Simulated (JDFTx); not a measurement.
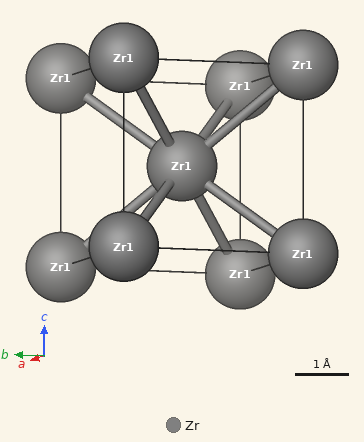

**Figure 1.** The structure (ball-and-stick view of the cell 2 times as large as that of the calculation, set on its symmetry axes, seen at an oblique angle; atoms are numbered from 1 in the order of the input). Near neighbours in the crystal (not all of them lie inside the picture): Zr has 8 Zr at 3.14 Å.

# Single-point calculation at one volume of an equation of state of Zr

System: Zr (Im-3m, 1 atom in the cell).
Method: Kohn-Sham DFT of a periodic cell, PBE, PseudoDojo-SR-PBE-0.5-standard, no spin polarisation (JDFTx 1.7.0 (patched build)).

The structure derives from an entry of the Crystallography Open Database. It belongs to a series of runs on one base structure; here: volume scaled by 1.0.

**The input**
```
lattice \
   -3.4204042856     3.4204042856     3.4204042856 \
    3.4204042856    -3.4204042856     3.4204042856 \
    3.4204042856     3.4204042856    -3.4204042856
coords-type Lattice
ion Zr     0.0000000000     0.0000000000     0.0000000000 1

ion-species pseudo/Zr.upf
elec-cutoff 33
elec-ex-corr gga-PBE
kpoint-folding 10 10 10
elec-smearing Fermi 0.0018374661
elec-n-bands 11
electronic-SCF nIterations 100 energyDiffThreshold 1e-09
electronic-minimize nIterations 30 energyDiffThreshold 1e-7
forces-output-coords Cartesian

dump-name run.$VAR
dump End Ecomponents EigStats BandEigs Kpoints Forces Stress
```

Hardware: 1 thread of Arm Neoverse V2, 24 GiB of memory available, shared host.

Launch command:
```bash
jdftx -c 1 -i Zr.in -o Zr.out
```

**What the program printed**
```
*************** JDFTx 1.7.0 (patched build) ***************

Input parsed successfully to the following command list (including defaults):
[... the input with its defaults ...]

---------- Setting up symmetries ----------

Found 48 point-group symmetries of the bravais lattice
Found 48 space-group symmetries with basis
Applied RMS atom displacement 0 bohrs to make symmetries exact.

---------- Initializing the Grid ----------
R =
[      -3.4204       3.4204       3.4204  ]
[       3.4204      -3.4204       3.4204  ]
[       3.4204       3.4204      -3.4204  ]
unit cell volume = 160.064
G =
[ -2.00397e-17   0.918486   0.918486  ]
[   0.918486 -2.00397e-17   0.918486  ]
[   0.918486   0.918486 -2.00397e-17  ]
Minimum fftbox size, Smin = [  32  32  32  ]
Chosen fftbox size, S = [  32  32  32  ]

---------- Exchange Correlation functional ----------
Initalized PBE GGA exchange.
Initalized PBE GGA correlation.

---------- Setting up pseudopotentials ----------
Width of ionic core gaussian charges (only for fluid interactions / plotting) set to 0

Reading pseudopotential file 'pseudo/Zr.upf':
  'Zr' pseudopotential, 'PBE' functional
  Generated using ONCVPSP code by D. R. Hamann
  12 valence electrons, 4 orbitals, 6 projectors, 1001 radial grid points, with lMax = 2
    4S    l: 0   occupation:  2.0   eigenvalue: -2.003021
    4P    l: 1   occupation:  6.0   eigenvalue: -1.192945
    4D    l: 2   occupation:  2.0   eigenvalue: -0.132262
    5S    l: 0   occupation:  2.0   eigenvalue: -0.163149
  Core radius for overlap checks: 1.48 bohrs.

Initialized 1 species with 1 total atoms.

Folded 1 k-points by 10x10x10 to 1000 k-points.

---------- Setting up k-points, bands, fillings ----------
Reduced to 47 k-points under symmetry.
Computing the number of bands and number of electrons
Calculating initial fillings.
nElectrons:  12.000000   nBands: 11   nStates: 47

----- Setting up reduced wavefunction bases (one per k-point) -----
average nbasis = 1449.321 , ideal nbasis = 1449.296

---------- Setting up ewald sum ----------
Optimum gaussian width for ewald sums = 2.135627 bohr.
Real space sum over 2197 unit cells with max indices [  6  6  6  ]
Reciprocal space sum over 2197 terms with max indices [  6  6  6  ]

---------- Allocating electronic variables ----------
Initializing wave functions:  linear combination of atomic orbitals
Note: number of bands (11) exceeds available atomic orbitals (10)
Zr pseudo-atom occupations:   s ( 2 2 )  p ( 6 )  d ( 2 )
	FillingsUpdate:  mu: +0.520734713  nElectrons: 12.000000
LCAOMinimize: Iter:   0  F: -47.3430503288672355  |grad|_K:  9.487e-05  alpha:  1.000e+00
	FillingsUpdate:  mu: +0.520265339  nElectrons: 12.000000
LCAOMinimize: Iter:   1  F: -47.3430718390393821  |grad|_K:  2.653e-06  alpha:  8.410e-01  linmin: -7.845e-03  cgtest:  3.952e-02
LCAOMinimize: Encountered beta<0, resetting CG.
	FillingsUpdate:  mu: +0.520266125  nElectrons: 12.000000
LCAOMinimize: Iter:   2  F: -47.3430718588586927  |grad|_K:  7.442e-08  alpha:  9.901e-01  linmin: -2.008e-03  cgtest:  8.306e-03
	FillingsUpdate:  mu: +0.520265734  nElectrons: 12.000000
LCAOMinimize: Iter:   3  F: -47.3430718588726478  |grad|_K:  9.898e-09  alpha:  9.590e-01  linmin:  1.405e-01  cgtest: -8.949e-01
LCAOMinimize: Converged (|Delta F|<1.000000e-06 for 2 iters).

-------- Electronic minimization -----------
Will mix electronic density at each iteration.
	FillingsUpdate:  mu: +0.520265734  nElectrons: 12.000000
	FillingsUpdate:  mu: +0.508385609  nElectrons: 12.000000
SCF: Cycle:  0   F: -47.364855137289311   dF: -2.178e-02   |Residual|: 5.133e-02   |deigs|: 7.436e-02
	FillingsUpdate:  mu: +0.502861332  nElectrons: 12.000000
SCF: Cycle:  1   F: -47.367127282667759   dF: -2.272e-03   |Residual|: 2.247e-02   |deigs|: 1.297e-02
	FillingsUpdate:  mu: +0.498880668  nElectrons: 12.000000
SCF: Cycle:  2   F: -47.367634503646755   dF: -5.072e-04   |Residual|: 5.646e-03   |deigs|: 8.918e-03
	FillingsUpdate:  mu: +0.499577430  nElectrons: 12.000000
SCF: Cycle:  3   F: -47.367629390749244   dF: +5.113e-06   |Residual|: 3.141e-03   |deigs|: 1.980e-03
	FillingsUpdate:  mu: +0.499132593  nElectrons: 12.000000
SCF: Cycle:  4   F: -47.367639481621389   dF: -1.009e-05   |Residual|: 6.312e-04   |deigs|: 1.040e-03
	FillingsUpdate:  mu: +0.499069795  nElectrons: 12.000000
SCF: Cycle:  5   F: -47.367640131634950   dF: -6.500e-07   |Residual|: 2.505e-04   |deigs|: 1.717e-04
	FillingsUpdate:  mu: +0.499038482  nElectrons: 12.000000
SCF: Cycle:  6   F: -47.367640187139351   dF: -5.550e-08   |Residual|: 1.153e-04   |deigs|: 6.438e-05
	FillingsUpdate:  mu: +0.499042051  nElectrons: 12.000000
SCF: Cycle:  7   F: -47.367640198297799   dF: -1.116e-08   |Residual|: 1.086e-04   |deigs|: 8.204e-05
	FillingsUpdate:  mu: +0.499052846  nElectrons: 12.000000
SCF: Cycle:  8   F: -47.367640205627900   dF: -7.330e-09   |Residual|: 4.626e-05   |deigs|: 7.149e-05
	FillingsUpdate:  mu: +0.499054514  nElectrons: 12.000000
SCF: Cycle:  9   F: -47.367640206470654   dF: -8.428e-10   |Residual|: 7.966e-06   |deigs|: 3.032e-05
	FillingsUpdate:  mu: +0.499054557  nElectrons: 12.000000
SCF: Cycle: 10   F: -47.367640206518850   dF: -4.820e-11   |Residual|: 4.696e-06   |deigs|: 2.348e-05
SCF: Converged (|Delta E|<1.000000e-09 for 2 iters).

Setting wave functions to eigenvectors of Hamiltonian

# Stress tensor in Cartesian coordinates [Eh/a0^3]:
[  0.000112409            0            0  ]
[            0  0.000112409            0  ]
[            0            0  0.000112409  ]

# Ionic positions in lattice coordinates:
ion Zr   0.000000000000000   0.000000000000000   0.000000000000000 1

# Forces in Cartesian coordinates:
force Zr  -0.000000000000000  -0.000000000000000  -0.000000000000000 1

# Energy components:
   Eewald =      -38.3031926178660385
       EH =        6.9549293488669930
     Eloc =      -28.9938115275125483
      Enl =        5.2894351841194638
      Exc =      -10.0086287489808168
 Exc_core =        3.2502817721204291
       KE =       14.4439434856200393
-------------------------------------
     Etot =      -47.3670431036324828
       TS =        0.0005971028863699
-------------------------------------
        F =      -47.3676402065188498

IonicMinimize: Iter:   0  F: -47.367640206518850  |grad|_K:  0.000e+00
IonicMinimize: Converged (|grad|_K<1.000000e-04).

#--- Lowdin population analysis ---
# oxidation-state Zr +0.061

Dumping 'run.eigStats' ...
	eMin: -1.286087 at state 0 ( [ +0.000000 +0.000000 +0.000000 ] spin 0 )
	HOMO: +0.497884 at state 10 ( [ +0.000000 +0.200000 +0.200000 ] spin 0 )
	mu  : +0.499055
	LUMO: +0.500382 at state 20 ( [ +0.100000 +0.200000 +0.300000 ] spin 0 )
	eMax: +1.000179 at state 14 ( [ +0.100000 +0.100000 +0.100000 ] spin 0 )
	HOMO-LUMO gap: +0.002498
	Optical gap  : +0.013010 at state 28 ( [ +0.100000 +0.500000 -0.400000 ] spin 0 )
Done!
```

**Results in brief**

```tsv
quantity	value
outcome	converged
space group (tolerance 0.01 Å)	Im-3m (229)
electrons treated	12
free energy	−1288.9392 eV
Fermi energy	13.580 eV
gap on the k-point mesh	none (metallic)
pressure	−3.31 GPa
largest force (length of the vector)	under 0.001 eV/Å
wall time	15 s
peak memory	0.06 GiB
```
